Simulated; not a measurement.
**Run report: CH$_{8}$GaNSi, molecular dynamics (part 1 of 2)**

CH$_{8}$GaNSi, SMILES C[SiH2][GaH][NH2], computed with RKS BLYP-d3bjatm/def2-SVP.

The geometry comes from this level: PBE0-D4/def2-TZVP. Figures and captions count atoms from 1; the log counts them from 0 in places.

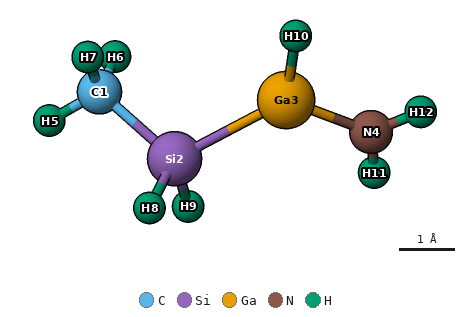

**Figure 1.** The input geometry (ball-and-stick view, seen at a tilt; atoms are numbered from 1 in the order of the input). Sticks mark near contacts. Bond lengths as drawn: C–H 1.09 Å, C–Si 1.88 Å, Ga–H 1.57 Å, Ga–N 1.82 Å, Ga–Si 2.41 Å, H–N 1.01 Å and H–Si 1.49 Å.

**Key numbers**

| quantity | value |
| --- | --- |
| outcome | finished |
| mean temperature over the second half | 404 K |
| trajectory | 20 steps, 20 fs |
| ensemble | nvt_langevin |
| temperature in the input | 700 K |
| time step | 1 fs |
| potential energy (last step) | −62902.5908 eV |
| mean-field energy (last step) | −62902.0893 eV |
| dispersion energy (last step) | −0.5015 eV |
| SCF solution under orbital rotations (last step) | stable |
| largest force (length of the vector) (last step) | 1.872 eV/Å |
| dipole moment (last step) | 1.83 D |
| hardware | 4 threads of Arm Neoverse V1, 23 GiB of memory available, shared host |
| wall time | 28 s (CPU time 1.8 min) |
| peak memory | 0.18 GiB |

**Remarks**

So short a trajectory is not equilibrated. The logged temperature at the start can lie below the typed one, since it is counted over all degrees of freedom. The temperature stays far from the 700 K of the thermostat over the second half: the run isn't equilibrated.

**Input**
```yaml
crystal:
  periodic: [false, false, false]
  atoms:
    - {symbol: C, position_ang: [-0.181465, 2.237942, -0.255879]}
    - {symbol: Si, position_ang: [-0.639874, 0.607673, 0.565413]}
    - {symbol: Ga, position_ang: [0.927966, -1.154063, 0.092862]}
    - {symbol: N, position_ang: [0.262009, -2.775776, -0.391726]}
    - {symbol: H, position_ang: [-0.897723, 3.019257, 0.007511]}
    - {symbol: H, position_ang: [-0.172100, 2.138372, -1.343495]}
    - {symbol: H, position_ang: [0.811335, 2.564858, 0.061088]}
    - {symbol: H, position_ang: [-0.704553, 0.810682, 2.044036]}
    - {symbol: H, position_ang: [-2.011968, 0.203384, 0.137070]}
    - {symbol: H, position_ang: [2.497000, -1.090370, 0.147400]}
    - {symbol: H, position_ang: [-0.719740, -2.979427, -0.472451]}
    - {symbol: H, position_ang: [0.829114, -3.582522, -0.591819]}
basis:
  gaussian: {orbitals: def2-SVP}
hamiltonian: {xc: {name: BLYP}, dispersion: d3bjatm}
md: {timestep: 1 fs, n_steps: 20, ensemble: nvt_langevin, temperature: 700, initial_velocities: maxwell_boltzmann, friction: 0.01, seed: 720}
```

Launched with:
```bash
dft run in.yaml --threads 4 --pin off --events-out ev --progress --plain --max-ram 10444MiB
```

**Output**
```
Functional definition: BLYP
  name "BLYP"
  cite "Becke, Phys. Rev. A 38, 3098 (1988) doi:10.1103/PhysRevA.38.3098"
  cite "Lee, Yang & Parr, Phys. Rev. B 37, 785 (1988) doi:10.1103/PhysRevB.37.785"
  parameter beta = 0.0042
  parameter a = 0.04918
  parameter b = 0.132
  parameter c = 0.2533
  parameter d = 0.349
  exchange = b88_x(beta = beta)
  correlation = lyp_c(a = a, b = b, c = c, d = d)
1345 factors; their error is unknown
mean field evaluation 1: about -62884.9259 eV, gradient 9.2e1 eV
mean field evaluation 2: about -62815.5341 eV, gradient 1.6e2 eV
mean field evaluation 4: about -62901.9127 eV, gradient 1.8e1 eV
mean field evaluation 8: about -62902.6804 eV, gradient 3.4e-1 eV
mean field evaluation 16: about -62902.6060 eV, gradient 1.2e-3 eV
mean field -62902.60603482 eV, -2311.6281348620 hartree, gradient 4.7e-5 eV, S^2 0.000000; 0 other end points of the search recorded, 0 dependent functions left out
the calculation of the forces begins
reference -62902.60642621 eV, -2311.6281492453 hartree; 33, 33 occupied and 85, 85 virtual orbitals, 1345 factors
md step     0: t =     0.00 fs  T =   641.7 K  F+E_penalty+E_count = -62903.10433149 eV  E_kin = 0.995302 eV  (28 SCF iters)
these checks for a lower state are left out or cut short: starts, cluster_reference, orbital_swaps, neighbouring_geometries, increment
1345 factors; their error is unknown
mean field -62902.55730039 eV, -2311.6263439046 hartree, gradient 1.1e-5 eV, S^2 0.000000; 0 other end points of the search recorded, 0 dependent functions left out
[... from here on the field's lines of each further geometry are left out, up to the last ...]
md step     1: t =     1.00 fs  T =   588.5 K  F+E_penalty+E_count = -62903.05629807 eV  E_kin = 0.912759 eV  (31 SCF iters, 3 dispersion substeps)
md step     2: t =     2.00 fs  T =   481.0 K  F+E_penalty+E_count = -62902.87759880 eV  E_kin = 0.746122 eV  (31 SCF iters, 3 dispersion substeps)
md step     3: t =     3.00 fs  T =   336.8 K  F+E_penalty+E_count = -62902.71943146 eV  E_kin = 0.522409 eV  (30 SCF iters, 3 dispersion substeps)
md step     4: t =     4.00 fs  T =   336.0 K  F+E_penalty+E_count = -62902.68056010 eV  E_kin = 0.521162 eV  (31 SCF iters, 3 dispersion substeps)
md step     5: t =     5.00 fs  T =   361.1 K  F+E_penalty+E_count = -62902.72354802 eV  E_kin = 0.560091 eV  (31 SCF iters, 3 dispersion substeps)
md step     6: t =     6.00 fs  T =   421.8 K  F+E_penalty+E_count = -62902.74906920 eV  E_kin = 0.654293 eV  (30 SCF iters, 3 dispersion substeps)
md step     7: t =     7.00 fs  T =   378.7 K  F+E_penalty+E_count = -62902.69253164 eV  E_kin = 0.587417 eV  (30 SCF iters, 3 dispersion substeps)
md step     8: t =     8.00 fs  T =   331.5 K  F+E_penalty+E_count = -62902.65609269 eV  E_kin = 0.514211 eV  (29 SCF iters, 3 dispersion substeps)
md step     9: t =     9.00 fs  T =   356.3 K  F+E_penalty+E_count = -62902.70289307 eV  E_kin = 0.552617 eV  (29 SCF iters, 3 dispersion substeps)
md step    10: t =    10.00 fs  T =   345.7 K  F+E_penalty+E_count = -62902.68181084 eV  E_kin = 0.536229 eV  (30 SCF iters, 3 dispersion substeps)
md step    11: t =    11.00 fs  T =   268.7 K  F+E_penalty+E_count = -62902.57452701 eV  E_kin = 0.416764 eV  (31 SCF iters, 3 dispersion substeps)
md step    12: t =    12.00 fs  T =   259.2 K  F+E_penalty+E_count = -62902.49380840 eV  E_kin = 0.401988 eV  (30 SCF iters, 3 dispersion substeps)
md step    13: t =    13.00 fs  T =   259.6 K  F+E_penalty+E_count = -62902.51147978 eV  E_kin = 0.402618 eV  (31 SCF iters, 3 dispersion substeps)
md step    14: t =    14.00 fs  T =   374.1 K  F+E_penalty+E_count = -62902.61025999 eV  E_kin = 0.580296 eV  (30 SCF iters, 3 dispersion substeps)
md step    15: t =    15.00 fs  T =   476.9 K  F+E_penalty+E_count = -62902.69374235 eV  E_kin = 0.739658 eV  (29 SCF iters, 3 dispersion substeps)
md step    16: t =    16.00 fs  T =   491.4 K  F+E_penalty+E_count = -62902.67396822 eV  E_kin = 0.762279 eV  (29 SCF iters, 3 dispersion substeps)
md step    17: t =    17.00 fs  T =   473.9 K  F+E_penalty+E_count = -62902.57962497 eV  E_kin = 0.735147 eV  (29 SCF iters, 3 dispersion substeps)
md step    18: t =    18.00 fs  T =   466.3 K  F+E_penalty+E_count = -62902.54636132 eV  E_kin = 0.723237 eV  (30 SCF iters, 3 dispersion substeps)
md step    19: t =    19.00 fs  T =   530.0 K  F+E_penalty+E_count = -62902.58923941 eV  E_kin = 0.822100 eV  (30 SCF iters, 3 dispersion substeps)
the calculation of the forces begins
reference -62902.08933121 eV, -2311.6091463543 hartree; 33, 33 occupied and 85, 85 virtual orbitals, 1345 factors
1345 factors; their error is unknown
mean field evaluation 192: about -62902.1651 eV, gradient 1.1e-1 eV
mean field -62902.08893894 eV, -2311.6091319389 hartree, gradient 2.5e-5 eV, S^2 0.000000; 1 other end points of the search recorded, 0 dependent functions left out
the calculation of the forces begins
reference -62902.08933121 eV, -2311.6091463543 hartree; 33, 33 occupied and 85, 85 virtual orbitals, 1345 factors
md step    20: t =    20.00 fs  T =   499.0 K  F+E_penalty+E_count = -62902.59039964 eV  E_kin = 0.774029 eV  (30 SCF iters, 3 dispersion substeps)
```

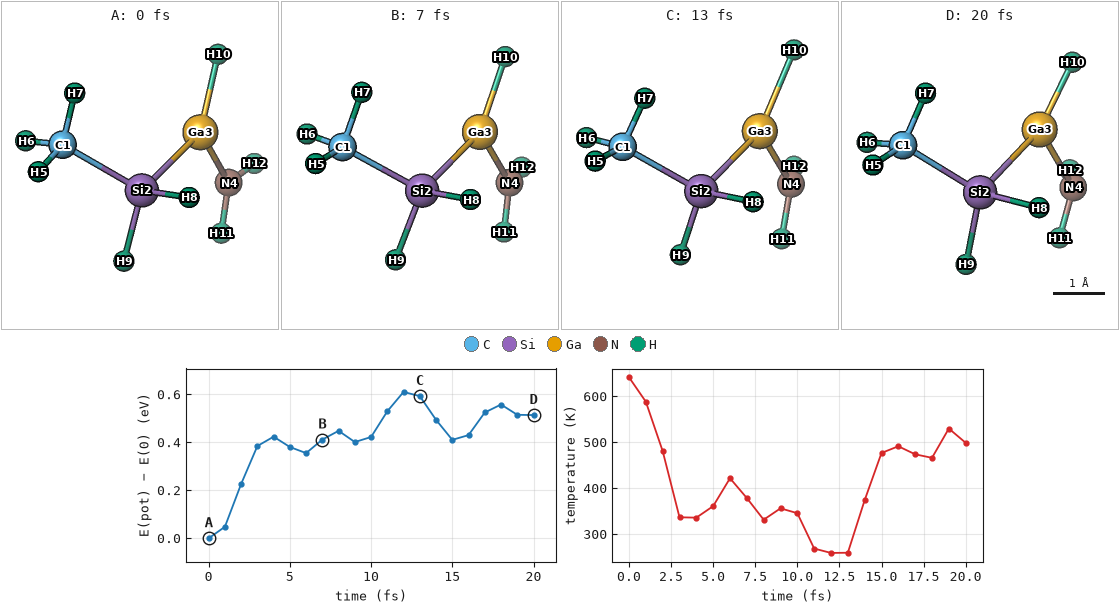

**Figure 2.** Frames of the molecular dynamics (ball-and-stick, seen at a tilt) above the curves, on which the letters mark them. The trajectory kept here has 21 frames over 20 fs. The temperature starts at 642 K, ranges from 259 to 642 K and averages 404 K over the second half. The potential energy ends 0.514 eV above its first value. After an unweighted best fit of the last frame on the first, the root-mean-square displacement is 0.23 Å, and H12 has moved furthest (0.40 Å).

```
Total energy: -62902.59079191 eV, -2311.6275746952 hartree
Atom 0 at    -0.167795     2.285555    -0.222279 Å, force     0.589560     0.106574     1.250137 eV/Å
Atom 1 at    -0.638363     0.633763     0.564593 Å, force    -1.036860    -1.504007     0.406896 eV/Å
Atom 2 at     0.951584    -1.155896     0.019271 Å, force    -1.464553    -0.047813     0.110771 eV/Å
Atom 3 at     0.097012    -2.806120    -0.241370 Å, force     0.138900     0.142628    -0.528775 eV/Å
Atom 4 at    -0.742579     3.207892    -0.011733 Å, force     0.039525    -0.079613     0.483884 eV/Å
Atom 5 at    -0.248100     2.161227    -1.283037 Å, force     0.239492    -0.262588    -1.361066 eV/Å
Atom 6 at     0.918589     2.370473     0.083476 Å, force    -0.640363     0.436543    -0.404336 eV/Å
Atom 7 at    -0.688546     0.547838     2.110681 Å, force    -0.047629     0.432863    -0.588102 eV/Å
Atom 8 at    -2.031213    -0.018603     0.092096 Å, force     1.014918     0.773206     0.316242 eV/Å
Atom 9 at     2.405923    -1.500447     0.087121 Å, force     1.483596     0.069417    -0.086498 eV/Å
Atom 10 at    -0.926558    -2.813590    -0.260452 Å, force    -0.123192    -0.108275    -0.196481 eV/Å
Atom 11 at     0.470806    -3.404718    -1.005219 Å, force    -0.193394     0.041065     0.597329 eV/Å
Dipole moment:    -0.073590     0.227627    -0.297522 e Å
```

**Trajectory as extended XYZ (Å, eV, eV/Å), 21 frames, from step=0 to step=20**
```
12
Properties=species:S:1:pos:R:3:forces:R:3 step=0 time_fs=0.0 energy=-62903.10433 temperature=641.7
C    -0.1815    2.2379   -0.2559   -0.0239  -0.0974   0.0436
Si   -0.6399    0.6077    0.5654    0.0022  -0.2763   0.0830
Ga    0.9280   -1.1541    0.0929    0.0944   0.3933   0.1109
N     0.2620   -2.7758   -0.3917    0.1687   0.3142   0.0822
H    -0.8977    3.0193    0.0075   -0.3575   0.4034   0.1289
H    -0.1721    2.1384   -1.3435    0.0101  -0.0431  -0.5429
H     0.8113    2.5649    0.0611    0.4942   0.1680   0.1525
H    -0.7046    0.8107    2.0440   -0.0140   0.0385   0.2439
H    -2.0120    0.2034    0.1371   -0.2343  -0.0661  -0.0707
H     2.4970   -1.0904    0.1474    0.1957  -0.0264  -0.0029
H    -0.7197   -2.9794   -0.4725   -0.7402  -0.1745  -0.0670
H     0.8291   -3.5825   -0.5918    0.4046  -0.6336  -0.1616
12
Properties=species:S:1:pos:R:3:forces:R:3 step=1 time_fs=1.0 energy=-62903.05630 temperature=588.5
C    -0.1866    2.2358   -0.2558   -0.4325   0.2007  -0.0934
Si   -0.6357    0.6070    0.5666   -0.5818  -0.3664   0.0904
Ga    0.9284   -1.1555    0.0894   -0.4988   0.5930   0.1783
N     0.2617   -2.7683   -0.3777   -0.8112  -1.1495  -0.3559
H    -0.8814    3.0551    0.0155   -0.0857  -0.0373  -0.0642
H    -0.1378    2.1410   -1.3471   -0.1784  -0.0364  -0.4131
H     0.8031    2.5372    0.0519    0.9479   0.3259   0.3836
H    -0.6973    0.8140    2.0617   -0.0493  -0.0033  -0.0390
H    -2.0337    0.2104    0.0975    0.2366   0.0298   0.1757
H     2.4454   -1.0984    0.1644    0.9690   0.0197   0.0067
H    -0.7575   -2.9728   -0.4399    0.7139   0.1072   0.0033
H     0.8201   -3.6009   -0.6291   -0.2297   0.3166   0.1277
12
Properties=species:S:1:pos:R:3:forces:R:3 step=2 time_fs=2.0 energy=-62902.87760 temperature=481.0
C    -0.1924    2.2345   -0.2571   -0.4715   0.5996  -0.2593
Si   -0.6318    0.6055    0.5674   -1.0557  -0.4193   0.0632
Ga    0.9289   -1.1574    0.0858   -1.1023   0.7998   0.2185
N     0.2611   -2.7616   -0.3649   -1.5950  -2.2707  -0.7230
H    -0.8678    3.0918    0.0240    0.2090  -0.5162  -0.2680
H    -0.1054    2.1414   -1.3572   -0.3633   0.0041  -0.0878
H     0.8053    2.5107    0.0474    0.9875   0.3642   0.4694
H    -0.6926    0.8143    2.0763   -0.0751  -0.0296  -0.2577
H    -2.0532    0.2115    0.0626    0.6064   0.0994   0.3842
H     2.4026   -1.1092    0.1798    1.7467   0.0613   0.0371
H    -0.7910   -2.9679   -0.4094    1.7516   0.3052   0.0033
H     0.8086   -3.6136   -0.6672   -0.6383   1.0022   0.4202
12
Properties=species:S:1:pos:R:3:forces:R:3 step=3 time_fs=3.0 energy=-62902.71943 temperature=336.8
C    -0.1987    2.2338   -0.2590   -0.0111   0.9613  -0.3593
Si   -0.6290    0.6043    0.5680   -1.3506  -0.4345   0.0326
Ga    0.9291   -1.1591    0.0819   -1.4278   0.9837   0.2469
N     0.2581   -2.7565   -0.3533   -1.9858  -2.8022  -0.9231
H    -0.8521    3.1233    0.0334    0.3872  -0.8684  -0.4271
H    -0.0799    2.1400   -1.3693   -0.5268   0.0606   0.2812
H     0.8181    2.4880    0.0465    0.6043   0.2916   0.3980
H    -0.6900    0.8127    2.0869   -0.0944  -0.0434  -0.4058
H    -2.0641    0.2112    0.0340    0.8170   0.1291   0.5302
H     2.3798   -1.1215    0.1930    2.2062   0.0831   0.0620
H    -0.8087   -2.9622   -0.3801    2.1243   0.3869  -0.0403
H     0.7905   -3.6126   -0.7018   -0.7425   1.2520   0.6047
12
Properties=species:S:1:pos:R:3:forces:R:3 step=4 time_fs=4.0 energy=-62902.68056 temperature=336.0
C    -0.2057    2.2322   -0.2610    0.7717   1.2095  -0.3399
Si   -0.6273    0.6039    0.5689   -1.4742  -0.4422  -0.0226
Ga    0.9286   -1.1602    0.0776   -1.3394   1.1502   0.2908
N     0.2529   -2.7524   -0.3421   -1.9441  -2.7838  -0.9520
H    -0.8314    3.1461    0.0401    0.4038  -1.0357  -0.5177
H    -0.0624    2.1342   -1.3782   -0.6417   0.1202   0.5437
H     0.8361    2.4696    0.0503    0.0063   0.1677   0.2253
H    -0.6871    0.8080    2.0911   -0.1155  -0.0404  -0.4496
H    -2.0635    0.2136    0.0110    0.8748   0.1158   0.6177
H     2.3783   -1.1357    0.2021    2.2151   0.0865   0.0577
H    -0.8052   -2.9518   -0.3559    1.8238   0.3534  -0.0788
H     0.7649   -3.5975   -0.7286   -0.5806   1.0989   0.6256
12
Properties=species:S:1:pos:R:3:forces:R:3 step=5 time_fs=5.0 energy=-62902.72355 temperature=361.1
C    -0.2127    2.2300   -0.2627    1.5999   1.3588  -0.1913
Si   -0.6268    0.6039    0.5700   -1.4610  -0.4391  -0.1373
Ga    0.9280   -1.1612    0.0731   -0.8770   1.2939   0.3607
N     0.2464   -2.7493   -0.3319   -1.4379  -2.3138  -0.8203
H    -0.8064    3.1632    0.0416    0.3048  -1.0728  -0.5409
H    -0.0523    2.1267   -1.3806   -0.6902   0.1639   0.6335
H     0.8546    2.4568    0.0595   -0.5915   0.0363   0.0144
H    -0.6845    0.7992    2.0870   -0.1402  -0.0188  -0.3680
H    -2.0529    0.2194   -0.0073    0.8148   0.0664   0.6554
H     2.3963   -1.1514    0.2104    1.8120   0.0822   0.0164
H    -0.7843   -2.9395   -0.3366    0.8754   0.2257  -0.0908
H     0.7343   -3.5711   -0.7515   -0.2090   0.6172   0.4682
```
